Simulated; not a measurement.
# Ge: what a guessed cell relaxes into, part 2 of 4

Where does this trial cell of Ge go when cell and atoms are let free?

DFT PBE, scalar-relativistic, plane waves, PAW.

## 3. A loose first relaxation

The input, input.yaml:

```yaml
crystal:
  lattice:
    - [7.11621834, 0.0, 0.0]
    - [-3.55810917, 6.16282586, 0.0]
    - [0.0, 0.0, 4.05946963]
  atoms:
    - { symbol: Ge, position: [0.88325751, 0.44162875, 0.25] }
    - { symbol: Ge, position: [0.44162875, 0.88325751, 0.75] }
    - { symbol: Ge, position: [0.44162875, 0.55837125, 0.75] }
    - { symbol: Ge, position: [0.11674249, 0.55837125, 0.75] }
    - { symbol: Ge, position: [0.55837125, 0.44162875, 0.25] }
    - { symbol: Ge, position: [0.55837125, 0.11674249, 0.25] }
basis:
  ecutwfc: 420
kpoints:
  mp_grid: { grid: [3, 3, 4] }
hamiltonian:
  xc: pbe
scf:
  occupations: { method: gaussian, width: 0.1 }
  lower_state_search: "off"
output:
  forces: true
  stress: true
  eigenvalues: true
relax:
  adjacent_minimum: "off"
  f_tol: 0.04
  max_steps: 70
  cell: { stress_tol: 0.4 }
```

Run with:

```console
$ dft run input.yaml --threads 1 --pin off --max-ram 2048MiB --backend cpu --events-out ev --progress --plain --runs-dir out
```

What it wrote:

```text
Warning: RAYON_NUM_THREADS=1 ignored (pool sized by the plan → 1); use --threads N
Engine: dft, aarch64-unknown-linux-gnu
Pseudopotentials: kind: paw
Pseudopotential: Ge, paw, valence charge 14, recommended cutoff 420 eV (normal), Ge.paw
Functional definition: PBE
  parameter kappa = 0.804
  parameter beta = 0.06672455060314922
  exchange = pbe_x(kappa = kappa, mu = beta*pi^2/3)
  correlation = pbe_c(beta = beta)
Crystal: 6 atoms, lattice volume = 178.032 Å³
Basis set: ecut = 420 eV, 3475 PW (Γ), exchange–correlation on 96×96×60 points (8 copies of the dense FFT grid, shifted against one another)
Bands: 51, of which v1, the nominal top of the filled ones, is band 42 counted from 1 (41 counted from 0)
Symmetry: 24 space group operations
Space group: P63/mmc (ITA 194), of the structure as read, at distance tolerance 5.6e-5 Å
k-points: 9 of 36
Non-local potential: Ge, projectors of the file, l = 0: 2, l = 1: 2, l = 2: 3, l = 3: 1
PAW form: soft (Blöchl's): semilocal exchange-correlation on the pseudo side does not see the compensation charge
PAW one-centre angular grid: Ge, 590 points (default); XC on 64 Gauss nodes
Initial density: superposition of atomic densities (neutral atoms: chi_scale 0, normalization atom), corrected by the library's trained network
Initial wavefunctions: pseudopotential atomic-orbital guess
Functional: x = pbe(κ = 0.804, μ = 0.2195149727645171), c = pbe(β = 0.06672455060314922)
SCF iter   1: F=—  HF=-25766.930863 eV  |F-HF|=—  |Δ(HF+E_count)|=         —  Δρ=3.18e-3  dr2=1.82e-2  ethr=1.77e-3  ⟨swp⟩=5.6  Hψ=1606  notcnv=0  defer=2
preconditioner: auto → Resta (q_TF=auto, 2.407 Å⁻¹)  ε∞=2.3  [insulator: Δε(μ)=0.219 eV  Ē_g=22.506 eV  σ=0.100 eV  W_gap=0.88  n_scr=44 (ndim 8)  ℏωp=25.5 eV  f_vac=0.261  D(μ)=0.38/eV (n_scr^D=0)  ε∞_Penn≈2.3]
SCF iter   2: F=—  HF=-25766.926051 eV  |F-HF|=—  |Δ(HF+E_count)|=   4.81e-3  Δρ=1.73e-3  dr2=5.04e-3  ethr=2.17e-5  ⟨swp⟩=2.0  Hψ=858  notcnv=0  defer=2
SCF iter   3: F=—  HF=-25766.926829 eV  |F-HF|=—  |Δ(HF+E_count)|=   7.78e-4  Δρ=8.78e-4  dr2=7.33e-4  ethr=6.00e-6  ⟨swp⟩=2.0  Hψ=812  notcnv=0  defer=2
SCF iter   4: F=—  HF=-25766.925880 eV  |F-HF|=—  |Δ(HF+E_count)|=   9.48e-4  Δρ=2.45e-4  dr2=6.72e-5  ethr=8.73e-7  ⟨swp⟩=2.0  Hψ=812  notcnv=0  defer=2
SCF iter   5: F=—  HF=-25766.925910 eV  |F-HF|=—  |Δ(HF+E_count)|=   2.98e-5  Δρ=4.34e-5  dr2=3.73e-6  ethr=8.00e-8  ⟨swp⟩=2.0  Hψ=812  notcnv=0  defer=2
SCF iter   6: F=-25766.925916 eV  HF=-25766.925916 eV  |F-HF|=1.45e-7  |Δ(HF+E_count)|=   5.95e-6  Δρ=6.35e-6  dr2=8.72e-8  ethr=1.19e-10  ⟨swp⟩=7.9  Hψ=2163  notcnv=0
SCF 1 converged in 6 iterations: F = -25766.925916 eV  dr2 = 8.72e-8
relax step   1: F+E_penalty+E_count = -25766.92591618 eV  Δ(F+E_penalty+E_count) = +0.000e0 eV  max|allowed force component| = 3.284e0 eV/Å  Δτ_max = 0.0000 Å  P = +6.975 GPa  Ω = 178.032 Å³  (6 SCF iters, dr2 threshold 1.00e-7 eV, accepted)
Crystal: 6 atoms, lattice volume = 185.790 Å³
Basis set: ecut = 420 eV, 3621 PW (Γ), exchange–correlation on 96×96×60 points (8 copies of the dense FFT grid, shifted against one another)
Initial density: handed on by an earlier stage of this run
Initial wavefunctions: those handed on with the density
iter 1 solved again at ethr=7.29e-5 eV; its pass at ethr=3.10e-3 eV (dr2=6.13e-2 eV) is discarded
SCF iter   1: F=—  HF=-25767.838517 eV  |F-HF|=—  |Δ(HF+E_count)|=         —  Δρ=5.98e-3  dr2=6.16e-2  ethr=7.29e-5  ⟨swp⟩=1.2  Hψ=2020  notcnv=0
preconditioner: auto → Resta (q_TF=auto, 2.390 Å⁻¹)  ε∞=2.3  [insulator: Δε(μ)=0.188 eV  Ē_g=22.266 eV  σ=0.100 eV  W_gap=0.78  n_scr=44 (ndim 8)  ℏωp=25.0 eV  f_vac=0.273  D(μ)=0.49/eV (n_scr^D=0)  ε∞_Penn≈2.3]
SCF iter   2: F=—  HF=-25767.827373 eV  |F-HF|=—  |Δ(HF+E_count)|=   1.11e-2  Δρ=2.84e-3  dr2=1.18e-2  ethr=7.29e-5  ⟨swp⟩=2.1  Hψ=557  notcnv=0
SCF iter   3: F=—  HF=-25767.826792 eV  |F-HF|=—  |Δ(HF+E_count)|=   5.81e-4  Δρ=5.11e-4  dr2=5.77e-4  ethr=1.41e-5  ⟨swp⟩=2.0  Hψ=558  notcnv=0
SCF iter   4: F=—  HF=-25767.826881 eV  |F-HF|=—  |Δ(HF+E_count)|=   8.92e-5  Δρ=7.42e-5  dr2=1.99e-5  ethr=6.87e-7  ⟨swp⟩=2.0  Hψ=568  notcnv=0
SCF iter   5: F=-25767.826889 eV  HF=-25767.826889 eV  |F-HF|=2.20e-7  |Δ(HF+E_count)|=   7.71e-6  Δρ=1.35e-5  dr2=5.83e-7  ethr=7.14e-10  ⟨swp⟩=5.6  Hψ=2186  notcnv=0
SCF 2 converged in 5 iterations: F = -25767.826889 eV  dr2 = 5.83e-7
relax step   2: F+E_penalty+E_count = -25767.82688863 eV  Δ(F+E_penalty+E_count) = -9.010e-1 eV  max|allowed force component| = 7.574e-1 eV/Å  Δτ_max = 0.0750 Å  P = +2.229 GPa  Ω = 185.790 Å³  energy of the carried Pulay correction = -1.083e-3 eV  (5 SCF iters, dr2 threshold 6.00e-7 eV, accepted)
Crystal: 6 atoms, lattice volume = 193.005 Å³
Basis set: ecut = 420 eV, 3721 PW (Γ), exchange–correlation on 96×96×60 points (8 copies of the dense FFT grid, shifted against one another)
iter 1 solved again at ethr=8.91e-6 eV; its pass at ethr=3.10e-3 eV (dr2=7.48e-3 eV) is discarded
SCF iter   1: F=—  HF=-25767.952633 eV  |F-HF|=—  |Δ(HF+E_count)|=         —  Δρ=1.63e-3  dr2=8.10e-3  ethr=8.91e-6  ⟨swp⟩=2.0  Hψ=2104  notcnv=0
preconditioner: auto → Resta (q_TF=auto, 2.375 Å⁻¹)  ε∞=2.2  [insulator: Δε(μ)=0.328 eV  Ē_g=22.163 eV  σ=0.100 eV  W_gap=0.98  n_scr=44 (ndim 8)  ℏωp=24.5 eV  f_vac=0.277  D(μ)=0.12/eV (n_scr^D=0)  ε∞_Penn≈2.2  vacuum switching on, ρ_ref=3.6e-2 e/Å³]
SCF iter   2: F=—  HF=-25767.951320 eV  |F-HF|=—  |Δ(HF+E_count)|=   1.31e-3  Δρ=8.55e-4  dr2=1.88e-3  ethr=8.91e-6  ⟨swp⟩=2.0  Hψ=527  notcnv=0
SCF iter   3: F=—  HF=-25767.951251 eV  |F-HF|=—  |Δ(HF+E_count)|=   6.96e-5  Δρ=1.56e-4  dr2=5.26e-5  ethr=2.24e-6  ⟨swp⟩=2.0  Hψ=558  notcnv=0
SCF iter   4: F=—  HF=-25767.951272 eV  |F-HF|=—  |Δ(HF+E_count)|=   2.17e-5  Δρ=4.78e-5  dr2=2.75e-6  ethr=6.26e-8  ⟨swp⟩=2.0  Hψ=837  notcnv=0
SCF iter   5: F=-25767.951271 eV  HF=-25767.951271 eV  |F-HF|=6.25e-7  |Δ(HF+E_count)|=   1.71e-6  Δρ=1.65e-5  dr2=3.75e-7  ethr=7.14e-10  ⟨swp⟩=6.2  Hψ=2028  notcnv=0
SCF 3 converged in 5 iterations: F = -25767.951271 eV  dr2 = 3.75e-7
relax step   3: F+E_penalty+E_count = -25767.95127121 eV  Δ(F+E_penalty+E_count) = -1.244e-1 eV  max|allowed force component| = 1.953e-1 eV/Å  Δτ_max = 0.0013 Å  P = +0.600 GPa  Ω = 193.005 Å³  energy of the carried Pulay correction = -2.051e-3 eV  (5 SCF iters, dr2 threshold 6.00e-7 eV, accepted)
Crystal: 6 atoms, lattice volume = 196.331 Å³
Basis set: ecut = 420 eV, 3853 PW (Γ), exchange–correlation on 96×96×60 points (8 copies of the dense FFT grid, shifted against one another)
iter 1 solved again at ethr=1.91e-6 eV; its pass at ethr=3.10e-3 eV (dr2=1.61e-3 eV) is discarded
SCF iter   1: F=—  HF=-25767.962548 eV  |F-HF|=—  |Δ(HF+E_count)|=         —  Δρ=7.29e-4  dr2=1.64e-3  ethr=1.91e-6  ⟨swp⟩=2.8  Hψ=2185  notcnv=0
preconditioner: auto → Resta (q_TF=auto, 2.368 Å⁻¹)  ε∞=2.2  [insulator: Δε(μ)=0.310 eV  Ē_g=22.123 eV  σ=0.100 eV  W_gap=0.97  n_scr=44 (ndim 8)  ℏωp=24.3 eV  f_vac=0.278  D(μ)=0.28/eV (n_scr^D=0)  ε∞_Penn≈2.2  vacuum switching on, ρ_ref=3.5e-2 e/Å³]
SCF iter   2: F=—  HF=-25767.962303 eV  |F-HF|=—  |Δ(HF+E_count)|=   2.44e-4  Δρ=3.85e-4  dr2=3.89e-4  ethr=1.91e-6  ⟨swp⟩=2.0  Hψ=526  notcnv=0
SCF iter   3: F=—  HF=-25767.962284 eV  |F-HF|=—  |Δ(HF+E_count)|=   1.88e-5  Δρ=7.31e-5  dr2=1.19e-5  ethr=4.64e-7  ⟨swp⟩=2.0  Hψ=542  notcnv=0
SCF iter   4: F=—  HF=-25767.962289 eV  |F-HF|=—  |Δ(HF+E_count)|=   4.84e-6  Δρ=2.50e-5  dr2=7.43e-7  ethr=1.42e-8  ⟨swp⟩=2.0  Hψ=837  notcnv=0
SCF iter   5: F=-25767.962289 eV  HF=-25767.962289 eV  |F-HF|=1.77e-7  |Δ(HF+E_count)|=   5.27e-7  Δρ=8.09e-6  dr2=9.08e-8  ethr=7.14e-10  ⟨swp⟩=6.0  Hψ=1986  notcnv=0
SCF 4 converged in 5 iterations: F = -25767.962289 eV  dr2 = 9.08e-8
relax step   4: F+E_penalty+E_count = -25767.96228895 eV  Δ(F+E_penalty+E_count) = -1.102e-2 eV  max|allowed force component| = 1.964e-3 eV/Å  Δτ_max = 0.0010 Å  P = -0.017 GPa  Ω = 196.331 Å³  energy of the carried Pulay correction = -2.484e-3 eV  (5 SCF iters, dr2 threshold 6.00e-7 eV, accepted)
Basis set: ecut = 420 eV, 3853 PW (Γ), exchange–correlation on 100×100×60 points (8 copies of the dense FFT grid, shifted against one another)
Initial wavefunctions: pseudopotential atomic-orbital guess (no wavefunctions were taken with the density)
iter 1 solved again at ethr=8.18e-7 eV; its pass at ethr=3.10e-3 eV (dr2=6.87e-4 eV) is discarded
SCF iter   1: F=—  HF=-25767.835196 eV  |F-HF|=—  |Δ(HF+E_count)|=         —  Δρ=1.90e-3  dr2=5.86e-4  ethr=8.18e-7  ⟨swp⟩=2.0  Hψ=2541  notcnv=0
preconditioner: auto → Resta (q_TF=auto, 2.368 Å⁻¹)  ε∞=2.2  [insulator: Δε(μ)=0.316 eV  Ē_g=22.101 eV  σ=0.100 eV  W_gap=0.97  n_scr=44 (ndim 8)  ℏωp=24.3 eV  f_vac=0.275  D(μ)=0.25/eV (n_scr^D=0)  ε∞_Penn≈2.2  vacuum switching on, ρ_ref=3.5e-2 e/Å³]
SCF iter   2: F=—  HF=-25767.916526 eV  |F-HF|=—  |Δ(HF+E_count)|=   8.13e-2  Δρ=9.48e-4  dr2=4.74e-5  ethr=6.97e-7  ⟨swp⟩=3.0  Hψ=683  notcnv=0
SCF iter   3: F=—  HF=-25767.953015 eV  |F-HF|=—  |Δ(HF+E_count)|=   3.65e-2  Δρ=4.07e-4  dr2=4.25e-5  ethr=5.64e-8  ⟨swp⟩=3.1  Hψ=719  notcnv=0
SCF iter   4: F=—  HF=-25767.964563 eV  |F-HF|=—  |Δ(HF+E_count)|=   1.15e-2  Δρ=9.01e-5  dr2=1.41e-5  ethr=5.06e-8  ⟨swp⟩=3.3  Hψ=696  notcnv=0
SCF iter   5: F=—  HF=-25767.965402 eV  |F-HF|=—  |Δ(HF+E_count)|=   8.39e-4  Δρ=1.09e-5  dr2=5.06e-7  ethr=1.68e-8  ⟨swp⟩=2.8  Hψ=609  notcnv=0
SCF iter   6: F=—  HF=-25767.965345 eV  |F-HF|=—  |Δ(HF+E_count)|=   5.68e-5  Δρ=5.64e-6  dr2=1.04e-7  ethr=6.02e-10  ⟨swp⟩=2.8  Hψ=799  notcnv=0
SCF iter   7: F=—  HF=-25767.965345 eV  |F-HF|=—  |Δ(HF+E_count)|=   2.55e-7  Δρ=2.43e-6  dr2=1.11e-8  ethr=1.24e-10  ⟨swp⟩=2.0  Hψ=839  notcnv=0
SCF iter   8: F=-25767.965345 eV  HF=-25767.965345 eV  |F-HF|=4.22e-9  |Δ(HF+E_count)|=   1.62e-8  Δρ=5.89e-7  dr2=2.19e-9  ethr=4.57e-12  ⟨swp⟩=6.7  Hψ=1891  notcnv=0
SCF 5 converged in 8 iterations: F = -25767.965345 eV  dr2 = 2.19e-9
relax step   5: F+E_penalty+E_count = -25767.96534517 eV  Δ(F+E_penalty+E_count) = -3.056e-3 eV  max|allowed force component| = 2.247e-3 eV/Å  Δτ_max = 0.0000 Å  P = +0.003 GPa  Ω = 196.331 Å³  stress off target by 2.22e-2 GPa  SCF on the basis re-selected at this cell (its energy is not comparable with the rows above)  (8 SCF iters)
basis re-selected at this cell: Δ(F+E_penalty+E_count) = -3.056e-3 eV, ΔP = +0.020 GPa vs the last step (what re-selecting the basis moved, of the pressure what is left beyond the Pulay correction that the steps carried, after the strain that the cell walked since its last selection, with what the two solves' SCF thresholds leave and, on support functions, any second-order correction that the steps lacked; it is no measure of the basis error at this ecutwfc). The dense FFT grid was sized anew with the basis: this SCF ran on 50×50×30 points, the steps before it on 48×48×30, so part of this shift can come from that change (see relax.cell in the input reference). This SCF's stress stands 2.22e-2 GPa from its target on what of the cell is left free (relax.cell.stress_tol is 4.00e-1 GPa) and its largest allowed force component is 2.25e-3 eV/Å (relax.f_tol is 4.00e-2 eV/Å): within both
SCF converged after 8 iterations
Free energy (F): -25767.965345 eV
Harris-Foulkes:  -25767.965345 eV  (|F-HF|=4.22e-9)
Internal energy: -25767.964071 eV  (E = F + TS)
E sigma→0 (E₀):  -25767.964708 eV
Entropy (-TS):   -0.001274 eV (-0.212 meV/atom)
Fermi energy:    4.570701 eV
--- Per-component energies (eV) ---
  E_band       = -1223.687100
  E_kinetic    = 662.935300
  E_local      = -19037.198315  (includes V_loc(G=0)·N_el)
  E_nonlocal   = 2506.112913
  E_hartree    = 8448.122256
  E_xc         = -450.135573
  E_vxc        = -382.904560  (∫ρ·V_xc dr)
  E_paw        = -12114.452599  (= ΣΔE_a)
  E_vpaw       = -1868.873900  (= ΣTr[D̂ρ^β])
  E_aug_tail   = 0.001878  (compensation charges beyond the density's cutoff)
  E_ewald      = -5783.349930
  E_smearing   = -0.001274  (= −TS)
  E_closure    = 0.000000  (closes the sum)
  Σ components = -25767.965345   (vs F -25767.965345, Δ=0.00e0)
--- Forces (eV/Å), atoms counted from 1 ---
  atom   1  Ge    -0.00194619    -0.00112363     0.00000000
  atom   2  Ge    -0.00000000    -0.00224727     0.00000000
  atom   3  Ge    -0.00194619     0.00112363    -0.00000000
  atom   4  Ge     0.00194619     0.00112363    -0.00000000
  atom   5  Ge     0.00194619    -0.00112363     0.00000000
  atom   6  Ge     0.00000000     0.00224727     0.00000000
  max |Σ_I F_I| component: 4.62e-17 eV/Å
--- Stress (GPa, compression-positive) ---
       -0.006914      -0.000000       0.000000
       -0.000000      -0.006914       0.000000
        0.000000       0.000000       0.022162
  P = ⅓ Tr σ = 0.0028 GPa (0.028 kbar)
--- Band table (eV; the first three rows and the last of 9) ---
  k-point 0: bands = ["-20.2774", "-20.2749", "-20.2069", "-20.2069", "-20.2021", "-20.2021", "-20.1970", "-20.1786", "-20.1786", "-20.1648", "-20.1360", "-20.1360", "-20.1259", "-20.1259", "-20.0979", "-20.0755", "-20.0755", "-20.0469", "-20.0349", "-20.0197", "-20.0197", "-19.9992", "-19.9887", "-19.9882", "-19.9882", "-19.9830", "-19.9830", "-19.9624", "-19.9573", "-19.9573", "-7.5168", "-5.0325", "-5.0325", "-4.8146", "0.1558", "0.1558", "1.6230", "1.7428", "3.4083", "3.4083", "3.8904", "3.8904", "4.8264", "5.1121", "5.1121", "6.0903", "6.4776", "7.6151", "7.7443", "7.7443", "10.8185"]
  k-point 1: bands = ["-20.3013", "-20.2312", "-20.2306", "-20.2306", "-20.2123", "-20.1995", "-20.1995", "-20.1967", "-20.1779", "-20.1779", "-20.1381", "-20.1381", "-20.1078", "-20.1078", "-20.0894", "-20.0626", "-20.0626", "-20.0310", "-20.0310", "-20.0296", "-20.0271", "-20.0241", "-20.0198", "-20.0198", "-19.9723", "-19.9723", "-19.9692", "-19.9606", "-19.9304", "-19.9304", "-7.0978", "-5.0316", "-4.5162", "-4.5162", "-0.7879", "-0.7879", "0.1188", "1.0794", "1.9466", "1.9466", "4.4186", "4.4186", "5.9910", "5.9910", "6.2033", "6.6143", "7.5744", "8.2034", "9.8545", "9.8545", "9.9144"]
  k-point 2: bands = ["-20.2772", "-20.2772", "-20.2258", "-20.2258", "-20.2258", "-20.2258", "-20.2032", "-20.2032", "-20.1602", "-20.1602", "-20.1602", "-20.1602", "-20.0708", "-20.0708", "-20.0708", "-20.0708", "-20.0648", "-20.0648", "-20.0391", "-20.0391", "-20.0391", "-20.0391", "-20.0143", "-20.0143", "-19.9599", "-19.9599", "-19.9376", "-19.9376", "-19.9376", "-19.9376", "-6.0108", "-6.0108", "-2.9981", "-2.9981", "-2.9981", "-2.9981", "-0.0819", "-0.0819", "2.8883", "2.8883", "2.8883", "2.8883", "7.1344", "7.1344", "7.7795", "7.7795", "7.7795", "7.7795", "8.1458", "8.1458", "9.8124"]
  k-point 8: bands = ["-20.2539", "-20.2539", "-20.2520", "-20.2520", "-20.2176", "-20.2176", "-20.1876", "-20.1876", "-20.1803", "-20.1803", "-20.1752", "-20.1752", "-20.0951", "-20.0951", "-20.0656", "-20.0656", "-20.0477", "-20.0477", "-20.0342", "-20.0342", "-20.0303", "-20.0303", "-19.9761", "-19.9761", "-19.9679", "-19.9679", "-19.9620", "-19.9620", "-19.9408", "-19.9408", "-5.9357", "-5.9357", "-3.3907", "-3.3907", "-3.0300", "-3.0300", "1.0873", "1.0873", "2.3839", "2.3839", "3.2561", "3.2561", "5.4703", "5.4703", "6.3498", "6.3498", "6.9695", "6.9695", "10.4979", "10.4979", "10.9839"]
--- Relaxed structure (4 steps of the walk, 4 accepted, 1 SCFs on fresh bases) ---
  F+E_penalty+E_count = -25767.96534517 eV   max|allowed force component| = 2.247e-3 eV/Å   (the final SCF, on the basis selected at the relaxed cell)
  cell:  # Å, volume = 196.3312 Å³
    - [7.366611864814225, 4.872519584365358e-33, -8.463835824277397e-18]
    - [-3.6833059324071127, 6.379673014748977, 4.231917912138698e-18]
    - [-4.8282223568804335e-18, -3.706059282497027e-34, 4.177564403217774]
  atoms:
    - { symbol: Ge, position: [0.8958010631226794, 0.4479005315613397, 0.25] }
    - { symbol: Ge, position: [0.4479005315613397, 0.8958010631226794, 0.7500000000000001] }
    - { symbol: Ge, position: [0.4479005315613397, 0.5520994684386603, 0.7500000000000001] }
    - { symbol: Ge, position: [0.10419893687732054, 0.5520994684386603, 0.7500000000000001] }
    - { symbol: Ge, position: [0.5520994684386602, 0.4479005315613397, 0.25] }
    - { symbol: Ge, position: [0.5520994684386603, 0.10419893687732056, 0.25] }
```

It took 29 s on 1 thread of Arm Neoverse V1, shared host; peak memory 0.43 GiB.

Relaxation path:

| step | energy from step 1 (eV/cell) | largest force component (eV/Å) | pressure (GPa) | volume (Å³) |
| --- | --- | --- | --- | --- |
| 1 | 0.0000 | 3.2842 | 6.98 | 178.03 |
| 2 | -0.9010 | 0.7574 | 2.23 | 185.79 |
| 3 | -1.0254 | 0.1953 | 0.60 | 193.01 |
| 4 | -1.0364 | 0.0020 | -0.02 | 196.33 |
| 5 | -1.0394 | 0.0022 | 0.00 | 196.33 |

Step 1 is the start. Step 5 repeats the geometry before it on a plane-wave basis chosen anew for that cell, so its energy need not be comparable with the rows above.

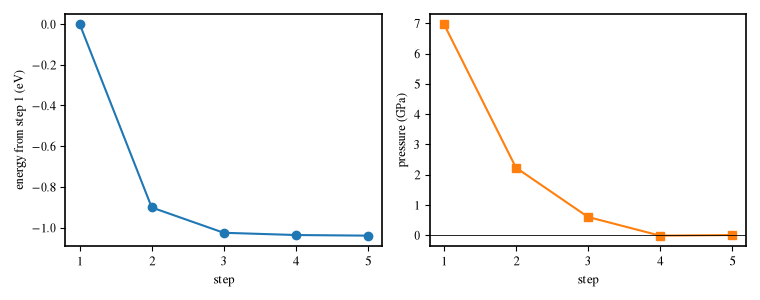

Energy and pressure along the relaxation.

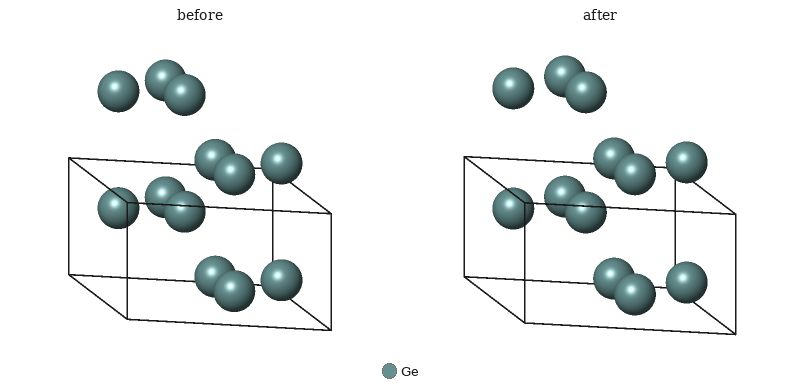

The structure before (left) and after (right) the relaxation, drawn at the same scale.

|  | before | after | change |
| --- | --- | --- | --- |
| a (Å) | 7.116 | 7.367 | +3.5 % |
| b (Å) | 7.116 | 7.367 | +3.5 % |
| c (Å) | 4.059 | 4.178 | +2.9 % |
| volume (Å³/atom) | 29.67 | 32.72 | +10.3 % |
| shortest distance (Å) | 2.312 | 2.476 | +7.1 % |
| space group (0.01 Å) | P6_3/mmc | P6_3/mmc | same |

The run keeps the 24 symmetry operations of the start, so it could not have lowered the symmetry.

[end of part 2 of 4]
